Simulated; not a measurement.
# C2H4Al2: one molecule under many settings

Aim: run C2H4Al2 under a spread of inputs, and see what each costs and gives.

Method: the settings change from run to run; program: unnamed code, Gaussian basis.

1 further run of the same task is left out (it didn't finish). Runs told in other sessions of the task aren't counted.

**1. The relaxed structure**

The structure was relaxed beforehand with PBE0-D4 in a triple-zeta def2 set.

SMILES `C=[C]1[AlH][AlH]1`, 8 atoms, charge 0, spin multiplicity 1.

Atoms are counted from 1 here; the program's logs count them from 0.

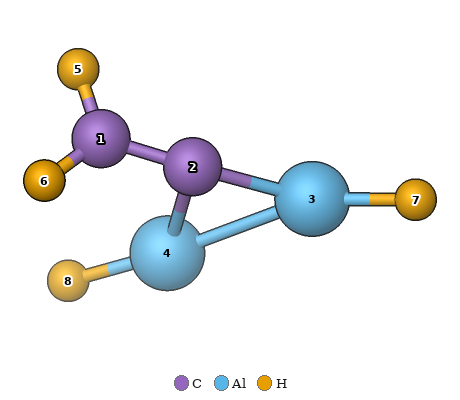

The geometry (carbon purple, aluminium blue, hydrogen amber); atoms are numbered from 1 in the order of the file.

**2. BLYP/def2-TZVPD**

This run has multiplicity 3, coordinates scaled by 1.05.

Input file in.yaml:

```yaml
crystal:
  periodic: [false, false, false]
  atoms:
    - {symbol: C, position_ang: [-0.616032, 1.221359, -0.202580]}
    - {symbol: C, position_ang: [0.526984, 0.462265, 0.135445]}
    - {symbol: Al, position_ang: [1.839386, -0.979405, 0.108253]}
    - {symbol: Al, position_ang: [-0.623663, -1.341124, 0.086372]}
    - {symbol: H, position_ang: [-0.787027, 1.649787, -1.252812]}
    - {symbol: H, position_ang: [-1.399554, 1.540937, 0.571421]}
    - {symbol: H, position_ang: [3.430899, -1.105246, 0.535251]}
    - {symbol: H, position_ang: [-2.274394, -1.508528, -0.039833]}
basis:
  gaussian: {orbitals: def2-TZVPD}
magnetization: {spin_polarized: true, initial_magnetization: 2}
hamiltonian: {xc: {name: BLYP}}
output: {forces: true}
```

Command:

```
dft run in.yaml --threads 2 --pin off --events-out ev --progress --plain --max-ram 4352MiB
```

Output, shortened:

```text
Functional definition: BLYP
  name "BLYP"
  cite "Becke, Phys. Rev. A 38, 3098 (1988) doi:10.1103/PhysRevA.38.3098"
  cite "Lee, Yang & Parr, Phys. Rev. B 37, 785 (1988) doi:10.1103/PhysRevB.37.785"
[...]
1080 factors; their error is unknown
[...]
mean field -15328.18536956 eV, -563.3004225141 hartree, gradient 1.4e-5 eV, S^2 2.008346; 8 other end points of the search recorded, 0 dependent functions left out
[...]
reference -15328.18575900 eV, -563.3004368258 hartree; 22, 20 occupied and 174, 176 virtual orbitals, 1080 factors
Total energy: -15328.18575900 eV, -563.3004368258 hartree
Atom 0 at    -0.616032     1.221359    -0.202580 Å, force     0.842560    -0.674729     0.474501 eV/Å
Atom 1 at     0.526984     0.462265     0.135445 Å, force    -1.629406     2.604327    -0.375052 eV/Å
Atom 2 at     1.839386    -0.979405     0.108253 Å, force     0.481457    -0.566743    -0.497098 eV/Å
Atom 3 at    -0.623663    -1.341124     0.086372 Å, force    -0.933962    -0.728872     0.035659 eV/Å
Atom 4 at    -0.787027     1.649787    -1.252812 Å, force     0.129723    -0.817791     1.137010 eV/Å
Atom 5 at    -1.399554     1.540937     0.571421 Å, force     0.983760    -0.154342    -0.839533 eV/Å
Atom 6 at     3.430899    -1.105246     0.535251 Å, force    -0.702423     0.179288     0.151419 eV/Å
Atom 7 at    -2.274394    -1.508528    -0.039833 Å, force     0.828291     0.158861    -0.086906 eV/Å
Dipole moment:    -0.126284     0.171781     0.017510 e Å
```

Run time: 31 s. Hardware: 2 threads of Arm Neoverse V1, shared host; peak memory 0.44 GiB.

Largest force 3.095 eV/Å, dipole 1.03 D, ⟨S²⟩ 2.008.

**3. BLYP/cc-pVDZ**

Set apart from the defaults: multiplicity 3, restricted open-shell orbitals, density fitting with def2-universal-jkfit, a point charge of 2.00 e beside it.

Input file in.yaml:

```yaml
crystal:
  periodic: [false, false, false]
  atoms:
    - {symbol: C, position_ang: [-0.586698, 1.163199, -0.192934]}
    - {symbol: C, position_ang: [0.501889, 0.440252, 0.128995]}
    - {symbol: Al, position_ang: [1.751796, -0.932767, 0.103098]}
    - {symbol: Al, position_ang: [-0.593965, -1.277261, 0.082259]}
    - {symbol: H, position_ang: [-0.749549, 1.571226, -1.193155]}
    - {symbol: H, position_ang: [-1.332908, 1.467559, 0.544211]}
    - {symbol: H, position_ang: [3.267523, -1.052616, 0.509762]}
    - {symbol: H, position_ang: [-2.166089, -1.436693, -0.037937]}
basis:
  gaussian: {orbitals: cc-pVDZ, fitting: {mean_field: def2-universal-jkfit}, point_charges: [{charge: 2.00, position_ang: [7.784, 0.805, 0.623]}]}
magnetization: {spin_polarized: false, initial_magnetization: 2}
hamiltonian: {xc: {name: BLYP}}
output: {forces: true}
```

Launched as before.

Output, shortened:

```text
Functional definition: BLYP
  name "BLYP"
  cite "Becke, Phys. Rev. A 38, 3098 (1988) doi:10.1103/PhysRevA.38.3098"
  cite "Lee, Yang & Parr, Phys. Rev. B 37, 785 (1988) doi:10.1103/PhysRevB.37.785"
[...]
478 factors; integrals over basis functions are off by at most 3.6e-1 eV
[...]
mean field -15326.82838727 eV, -563.2505543347 hartree, gradient 4.7e-6 eV, S^2 2.000000; 10 other end points of the search recorded, 0 dependent functions left out
[...]
reference -15326.82873194 eV, -563.2505670010 hartree; 22, 20 occupied and 62, 64 virtual orbitals, 478 factors
Total energy: -15326.82873194 eV, -563.2505670010 hartree
Atom 0 at    -0.586698     1.163199    -0.192934 Å, force    -0.021226    -0.140940     0.389915 eV/Å
Atom 1 at     0.501889     0.440252     0.128995 Å, force     0.394852     2.973418     0.339307 eV/Å
Atom 2 at     1.751796    -0.932767     0.103098 Å, force     1.440328    -1.693904    -1.051672 eV/Å
Atom 3 at    -0.593965    -1.277261     0.082259 Å, force    -1.478660    -1.647263     0.065445 eV/Å
Atom 4 at    -0.749549     1.571226    -1.193155 Å, force    -0.226842    -0.027752    -0.740030 eV/Å
Atom 5 at    -1.332908     1.467559     0.544211 Å, force    -0.485261     0.421983     0.439586 eV/Å
Atom 6 at     3.267523    -1.052616     0.509762 Å, force     0.557073     0.173688     0.664817 eV/Å
Atom 7 at    -2.166089    -1.436693    -0.037937 Å, force    -0.009502     0.023653    -0.090527 eV/Å
Dipole moment:    -0.985160     0.193817     0.013750 e Å
```

Wall time 12 s (2 threads of Arm Neoverse V1, shared host).

Largest force 3.019 eV/Å, dipole 4.82 D.

**4. BCCD(T)/STO-3G**

This run has a grid of angular degree 47, correlated electrons set to outside_noble_gas, high accuracy.

Edit in.yaml of step 3 so:

```diff
@@ -12,5 +12,5 @@
 basis:
-  gaussian: {orbitals: cc-pVDZ, fitting: {mean_field: def2-universal-jkfit}, point_charges: [{charge: 2.00, position_ang: [7.784, 0.805, 0.623]}]}
-magnetization: {spin_polarized: false, initial_magnetization: 2}
-hamiltonian: {xc: {name: BLYP}}
-output: {forces: true}
+  gaussian: {orbitals: STO-3G, final_grid: {core_spheres: 20, valence_spheres: 16, degree: 47}}
+hamiltonian: {xc: {name: HF}}
+correlation: {method: bccd_t, electrons: outside_noble_gas}
+accuracy: high
```

The command is unchanged.

Output, shortened:

```text
Functional definition: HF
  name "HF"
  cite "Fock, Z. Phys. 61, 126 (1930) doi:10.1007/BF01340294"
  parent pbe
[...]
655 factors; integrals over basis functions are off by at most 4.8e-9 eV
[...]
mean field -15100.88548353 eV, -554.9473057719 hartree, gradient 2.4e-8 eV, S^2 0.000000; 0 other end points of the search recorded, 0 dependent functions left out; unrestricted orbitals would lower it
12 core orbitals not correlated: weight in the atoms' cores, before any rotation towards them, 0.999 or more for the frozen orbitals, at most 0.000 for the correlated occupied ones
reference -15100.88548353 eV, -554.9473057719 hartree; 9, 9 occupied and 11, 11 virtual orbitals, 655 factors
second order -5.48681029 eV of doubles, -0.00000000 eV of singles
cycle   1  -6.13758005 eV  change   -6.5e-1 eV  update   1.3e-1
[...]
cycle  26  -6.75080087 eV  change   -1.3e-9 eV  update   1.7e-9
perturbative correction -0.28554088 eV, -0.0104934338 hartree
Total energy: -15107.92182528 eV, -555.2058865619 hartree
```

Wall time 1.3 s (2 threads of Arm Neoverse V1, shared host).

**5. wB97/cc-pVTZ-DK**

Edit in.yaml of step 4 so:

```diff
@@ -12,5 +12,4 @@
 basis:
-  gaussian: {orbitals: STO-3G, final_grid: {core_spheres: 20, valence_spheres: 16, degree: 47}}
-hamiltonian: {xc: {name: HF}}
-correlation: {method: bccd_t, electrons: outside_noble_gas}
-accuracy: high
+  gaussian: {orbitals: cc-pVTZ-DK}
+hamiltonian: {xc: {name: wB97}}
+output: {forces: true}
```

The command is unchanged.

Output, shortened:

```text
Functional definition: wB97
  name "wB97"
  cite "Chai & Head-Gordon, J. Chem. Phys. 128, 084106 (2008) doi:10.1063/1.2834918"
  cite "Becke, J. Chem. Phys. 107, 8554 (1997) doi:10.1063/1.475007"
[...]
  # The coefficients of nought are those of the uniform gas.
[...]
      + integral(e_c_pw_opposite_spin*poly(b97_u_opposite, 1, cos1, cos2, cos3, cos4))
1110 factors; their error is unknown
398 factors; integrals over basis functions are off by at most 3.6e-5 eV
[...]
mean field -15355.03770509 eV, -564.2872276437 hartree, gradient 4.6e-5 eV, S^2 0.000000; 0 other end points of the search recorded, 0 dependent functions left out
[...]
reference -15355.03769277 eV, -564.2872271909 hartree; 21, 21 occupied and 163, 163 virtual orbitals, 1110 factors
Total energy: -15355.03769277 eV, -564.2872271909 hartree
Relativity: scalar
Atom 0 at    -0.586698     1.163199    -0.192934 Å, force    -0.023117    -0.017942    -0.046674 eV/Å
Atom 1 at     0.501889     0.440252     0.128995 Å, force     0.001532     0.097696     0.028121 eV/Å
Atom 2 at     1.751796    -0.932767     0.103098 Å, force    -0.120382    -0.091264     0.090856 eV/Å
Atom 3 at    -0.593965    -1.277261     0.082259 Å, force     0.100193     0.077027    -0.051397 eV/Å
Atom 4 at    -0.749549     1.571226    -1.193155 Å, force     0.016608     0.002709     0.021603 eV/Å
Atom 5 at    -1.332908     1.467559     0.544211 Å, force    -0.000183    -0.036193    -0.007664 eV/Å
Atom 6 at     3.267523    -1.052616     0.509762 Å, force    -0.095464    -0.010800    -0.068715 eV/Å
Atom 7 at    -2.166089    -1.436693    -0.037937 Å, force     0.120812    -0.021232     0.033869 eV/Å
Dipole moment:    -0.147109    -0.023322    -0.087590 e Å
```

Wall time 15 s (2 threads of Arm Neoverse V1, shared host).

Largest force 0.176 eV/Å, dipole 0.83 D.

**6. B2GP-PLYP/x2c-TZVPPall**

Options: charge +1, multiplicity 2, a point charge of 1.00 e beside it, high accuracy, the search for lower states set to full.

Edit in.yaml of step 5 so:

```diff
@@ -12,4 +12,8 @@
 basis:
-  gaussian: {orbitals: cc-pVTZ-DK}
-hamiltonian: {xc: {name: wB97}}
+  gaussian: {orbitals: x2c-TZVPPall, point_charges: [{charge: 1.00, position_ang: [6.649, 0.788, 0.536]}]}
+total_charge: 1
+magnetization: {spin_polarized: true, initial_magnetization: 1}
+hamiltonian: {xc: {name: B2GP-PLYP}}
+accuracy: high
+scf: {lower_state_search: full}
 output: {forces: true}
```

The command is unchanged.

Output, shortened:

```text
Functional definition: B2GP-PLYP
  name "B2GP-PLYP"
  cite "Karton, Tarnopolsky, Lamère, Schatz & Martin, J. Phys. Chem. A 112, 12868 (2008) doi:10.1021/jp801805p"
  cite "Becke, Phys. Rev. A 38, 3098 (1988) doi:10.1103/PhysRevA.38.3098"
  cite "Lee, Yang & Parr, Phys. Rev. B 37, 785 (1988) doi:10.1103/PhysRevB.37.785"
[...]
3405 factors; integrals over basis functions are off by at most 5.1e-9 eV
[...]
mean field -15330.23548839 eV, -563.3757629916 hartree, gradient 3.0e-8 eV, S^2 0.776278; 9 other end points of the search recorded, 0 dependent functions left out
12 core orbitals not correlated: weight in the atoms' cores, before any rotation towards them, 1.000 or more for the frozen orbitals, at most 0.000 for the correlated occupied ones
reference -15330.23550860 eV, -563.3757637341 hartree; 9, 8 occupied and 181, 182 virtual orbitals, 3405 factors
second order -13.44315877 eV of doubles, -0.00000000 eV of singles
[...]
Total energy: -15335.07504575 eV, -563.5536134442 hartree
Relativity: scalar
Atom 0 at    -0.586698     1.163199    -0.192934 Å, force     0.728265    -0.338102     0.654455 eV/Å
Atom 1 at     0.501889     0.440252     0.128995 Å, force    -0.775910     3.049880    -0.823433 eV/Å
Atom 2 at     1.751796    -0.932767     0.103098 Å, force     1.369531    -1.161090     0.562739 eV/Å
Atom 3 at    -0.593965    -1.277261     0.082259 Å, force    -1.986646    -1.630103    -0.213006 eV/Å
Atom 4 at    -0.749549     1.571226    -1.193155 Å, force     0.135287    -0.105269     0.035316 eV/Å
Atom 5 at    -1.332908     1.467559     0.544211 Å, force     0.006354    -0.161841    -0.044001 eV/Å
Atom 6 at     3.267523    -1.052616     0.509762 Å, force    -0.221481     0.196697    -0.271770 eV/Å
Atom 7 at    -2.166089    -1.436693    -0.037937 Å, force     0.487713     0.099210     0.060877 eV/Å
Dipole moment:    -0.452970    -0.033028    -0.167994 e Å
```

Run time: 4.8 min. Hardware: 2 threads of Arm Neoverse V1, shared host; peak memory 1.5 GiB.

Largest force 3.253 eV/Å, ⟨S²⟩ 0.776.

(Continued in part 2 of 2.)
